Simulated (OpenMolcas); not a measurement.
**Multiconfigurational calculation, with input and output: Pr⁴⁺**

System: Pr⁴⁺, among 3 point charges of −1.5 e at 2.54 Å, trigonal planar (D3h), whose field is part of the energies.
Method: state-averaged CASSCF, active space 1 electron in the shell 4f, basis ANO-RCC-VDZP, DKH2 scalar Hamiltonian, spin-orbit coupling by RASSI with atomic mean-field integrals (OpenMolcas).

### Summary

- outcome: converged
- energy of the lowest spin-free term: −9230.86025 hartree
- energy of the lowest spin-orbit level: −9230.86810 hartree
- largest spread among components of a term: 0.0 cm⁻¹
- hardware: 1 CPU thread, shared host
- wall time: 2.9 s

### Notes

Limits: point charges have no covalency.

### The input
```
&GATEWAY
Coord
1

Pr 0.0 0.0 0.0
Basis=ANO-RCC-VDZP
Group=NoSym
NoMove
AngMom=0.0 0.0 0.0
AMFI
XField
3 Angstrom 0
2.540000 0.000000 0.000000 -1.500000
-1.270000 2.199705 0.000000 -1.500000
-1.270000 -2.199705 0.000000 -1.500000
&SEWARD
&RASSCF
FileOrb=start.orb
Symmetry=1
Spin=2
nActEl=1 0 0
Inactive=27
Ras2=7
CIRoot=7 7 1
SDav=7
CIMx=300
Iter=120 100
PrWF=0.3
OrbListing=Nothing
MaxOrb=0
>>> COPY $Project.JobIph JOB001
&RASSI
NrOfJobIphs=1 7
1 2 3 4 5 6 7
IphNames
JOB001
EJob
SpinOrbit
DIPRint=1.0
SOCoupling=1000.0
Subsets=2
Property=9
'ANGMOM' 1 'ANGMOM' 2 'ANGMOM' 3 'MLTPL  1' 1 'MLTPL  1' 2 'MLTPL  1' 3
'AMFI' 1 'AMFI' 2 'AMFI' 3
SOProperty=3
'ANGMOM' 1 'ANGMOM' 2 'ANGMOM' 3
```

The file start.orb holds starting orbitals from an earlier step. A driver script formed the levels outside the program, from RASSI's spin-orbit matrix and the active-space energies, averaged over the components of each term or state.

### Log (extracts)
```
--- SEWARD ---
Basis set label: PR.ANO-RCC...7S6P4D2F1G.

      Electronic valence basis set:
      ------------------
      Associated Effective Charge  59.000000 au
      Associated Actual Charge     59.000000 au
      Nuclear Model: Point charge

      Shell  nPrim  nBasis  Cartesian Spherical Contaminant
         s      25       7        X
         p      22       6        X
         d      15       4                 X
         f      11       2                 X
         g       4       1                 X
                  Relativistic Douglas-Kroll-Hess integrals:
                    - DKH order of Hamiltonian: 2
                    - DKH order of Properties : 0
                  Atomic mean-field integrals
--- RASSCF ---
Wave function specifications:
      -----------------------------

      Number of closed shell electrons          54
      Number of electrons in active shells       1
      Max number of holes in RAS1 space          0
      Max nr of electrons in RAS3 space          0
      Number of inactive orbitals               27
      Number of active orbitals                  7
      Number of secondary orbitals              34
      Spin quantum number                      0.5
      State symmetry                             1
Orbital specifications:
      -----------------------

      Symmetry species                           1
                                                 a
      Frozen orbitals                            0
      Inactive orbitals                         27
      Active orbitals                            7
      RAS1 orbitals                              0
      RAS2 orbitals                              7
      RAS3 orbitals                              0
      Secondary orbitals                        34
      Deleted orbitals                           0
      Number of basis functions                 68
      Number of CSFs                             7
      Number of root(s) required                 7
      Iter CI   SX   CI       RASSCF       Energy    max ROT     max BLB   max BLB  Level Ln srch  Step   QN
          iter iter root      energy       change     param      element    value   shift minimum  type update
 Nr of preliminary CI iterations:   1
      Total energies have been shifted. Add                -9000.00 au
        1   1    8    0  -230.54774642    0.00E+00  -1.76E-01*  25  40 1 -4.64E-01*  0.03   0.00    SX    NO
        2   1    8    0  -230.84711166   -2.99E-01* -5.36E-02   19  48 1  8.68E-02*  0.35   0.00    SX    NO
        3   1    7    0  -230.85709532   -9.98E-03* -9.83E-03   26  38 1  1.62E-02*  0.30   0.00    SX    NO
        4   1    6    0  -230.85760001   -5.05E-04* -2.58E-03   19  48 1  3.66E-03*  0.31   0.00    SX    NO
        5   1    6    0  -230.85763410   -3.41E-05* -6.43E-04   25  47 1  1.08E-03*  0.31   1.07    QN   YES
        6   1    5    0  -230.85763819   -4.09E-06*  3.22E-04   25  32 1 -3.62E-04*  0.31   1.23    QN   YES
        7   1    5    0  -230.85763860   -4.12E-07* -2.08E-04   25  37 1 -1.41E-04*  0.31   1.09    QN   YES
        8   1    5    0  -230.85763865   -4.89E-08*  7.28E-05   26  38 1 -4.26E-05   0.31   1.03    QN   YES
        9   1    4    0  -230.85763866   -5.14E-09   1.68E-05   25  47 1 -1.26E-05   0.31   1.09    QN   YES
      Convergence after  9 iterations
       10   1    4    0  -230.85763866   -4.55E-10   1.68E-05   25  32 1 -4.81E-06   0.31   1.09    QN   YES
      Natural orbitals and occupation numbers for root  1
      sym 1:  -0.000000  -0.000000   0.000000   1.000000  -0.000000  -0.000000  -0.000000
      Natural orbitals and occupation numbers for root  2
      sym 1:   0.000000  -0.000000   1.000000  -0.000000  -0.000000   0.000000   0.000000
      Natural orbitals and occupation numbers for root  3
      sym 1:   0.000000   0.000000  -0.000000   0.000000   1.000000   0.000000  -0.000000
::    RASSCF root number  1 Total energy:  -9230.86024624
::    RASSCF root number  2 Total energy:  -9230.85965912
::    RASSCF root number  3 Total energy:  -9230.85965912
::    RASSCF root number  4 Total energy:  -9230.85798376
::    RASSCF root number  5 Total energy:  -9230.85798376
::    RASSCF root number  6 Total energy:  -9230.85407278
::    RASSCF root number  7 Total energy:  -9230.85386582
--- RASSI ---
SPIN-FREE ENERGIES:
  (Shifted by EMIN (a.u.) =      -9230.8602462369)

 SF State       Relative EMIN(au)   Rel lowest level(eV)    D:o, cm**(-1)      L_eff

     1             0.0000000000        0.0000000000              0.0000         3.0
     2             0.0005871189        0.0159763184            128.8577         3.0
     3             0.0005871189        0.0159763184            128.8577         3.0
     4             0.0022624812        0.0615652511            496.5572         3.0
     5             0.0022624812        0.0615652511            496.5572         3.0
     6             0.0061734546        0.1679882585           1354.9167         3.0
     7             0.0063804139        0.1736199065           1400.3390         3.0
     Dipole printing threshold changed to   1.00000000E+00

++ Dipole transition strengths (spin-free states):
   -----------------------------------------------
     for osc. strength at least  1.00000000E+00

  ( Max oscillator strength is only    5.4399535490358700E-008 )
--
Eigenvalues of complex Hamiltonian:
   -----------------------------------
  (Shifted by EMIN (a.u.) =      -9230.8602462369)

 SO State       Relative EMIN(au)   Rel lowest level(eV)    D:o, cm**(-1)     J-value

     1            -0.0078557295        0.0000000000              0.0000         2.5
     2            -0.0078557295        0.0000000000              0.0000         2.5
     3            -0.0064370341        0.0386046684            311.3676         2.1
     4            -0.0064370341        0.0386046684            311.3676         2.1
     5            -0.0026778427        0.1408974768           1136.4148         1.2
     6            -0.0026778427        0.1408974768           1136.4148         1.2
     7             0.0063919734        0.3876997471           3127.0093         3.5
     8             0.0063919734        0.3876997471           3127.0093         3.5
     9             0.0072448720        0.4109082987           3314.1989         3.2
    10             0.0072448720        0.4109082987           3314.1989         3.2
    11             0.0091466876        0.4626593385           3731.5992         2.6
    12             0.0091466876        0.4626593385           3731.5992         2.6
    13             0.0124401419        0.5522787961           4454.4289         1.4
    14             0.0124401419        0.5522787961           4454.4289         1.4
Weights of the five most important spin-orbit-free states for each spin-orbit state.

 SO State  Total energy (au)           Spin-free states, spin, and weights
 -------------------------------------------------------------------------------------------------------
    1        -0.007856       1 0.5  0.4486    2 0.5  0.2757    3 0.5  0.2757    4 0.5  0.0000    5 0.5  0.0000
    2        -0.007856       1 0.5  0.4486    2 0.5  0.2757    3 0.5  0.2757    4 0.5  0.0000    5 0.5  0.0000
    3        -0.006437       4 0.5  0.3316    5 0.5  0.3316    3 0.5  0.1684    2 0.5  0.1684    1 0.5  0.0000
    4        -0.006437       4 0.5  0.3316    5 0.5  0.3316    3 0.5  0.1684    2 0.5  0.1684    1 0.5  0.0000
    5        -0.002678       6 0.5  0.3872    7 0.5  0.3767    5 0.5  0.1181    4 0.5  0.1181    3 0.5  0.0000
    6        -0.002678       6 0.5  0.3872    7 0.5  0.3767    5 0.5  0.1181    4 0.5  0.1181    3 0.5  0.0000
    7         0.006392       1 0.5  0.5514    2 0.5  0.2243    3 0.5  0.2243    4 0.5  0.0000    5 0.5  0.0000
    8         0.006392       1 0.5  0.5514    2 0.5  0.2243    3 0.5  0.2243    4 0.5  0.0000    5 0.5  0.0000
    9         0.007245       3 0.5  0.3316    2 0.5  0.3316    4 0.5  0.1684    5 0.5  0.1684    1 0.5  0.0000
   10         0.007245       3 0.5  0.3316    2 0.5  0.3316    4 0.5  0.1684    5 0.5  0.1684    1 0.5  0.0000
   11         0.009147       5 0.5  0.3819    4 0.5  0.3819    6 0.5  0.1255    7 0.5  0.1107    3 0.5  0.0000
   12         0.009147       5 0.5  0.3819    4 0.5  0.3819    6 0.5  0.1255    7 0.5  0.1107    3 0.5  0.0000
```

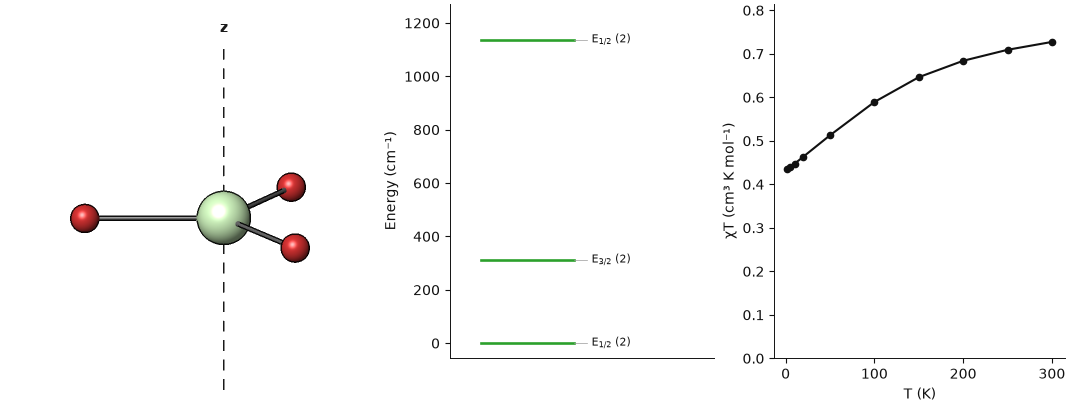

Figure 1. Pr⁴⁺ (4f) among 3 point charges of −1.5 e at 2.54 Å, arranged as: trigonal planar (D3h), with its levels and susceptibility. Labels give the representation in O, Td, D4 or D3 as the site allows (double group for half-integer spin) where it could be assigned and, in brackets, the degeneracy; spin-free states, where drawn, share the zero of the spin-orbit levels. Powder susceptibility by Van Vleck's formula. The ground level is E₁/₂, a Kramers doublet, 100 % from states of spin multiplicity 2, effective J = 2.50, with |mJ| = 1/2 the largest share (100 %). Its principal g values are 0.90, 2.55 and 2.55, easy-plane. The next level lies at 311 cm⁻¹ (E₃/₂). The lowest J multiplet spreads over 1,140 cm⁻¹. χT is 0.434 cm³ K mol⁻¹ at 2 K and 0.727 at 300 K, an effective moment of 2.41 μB.
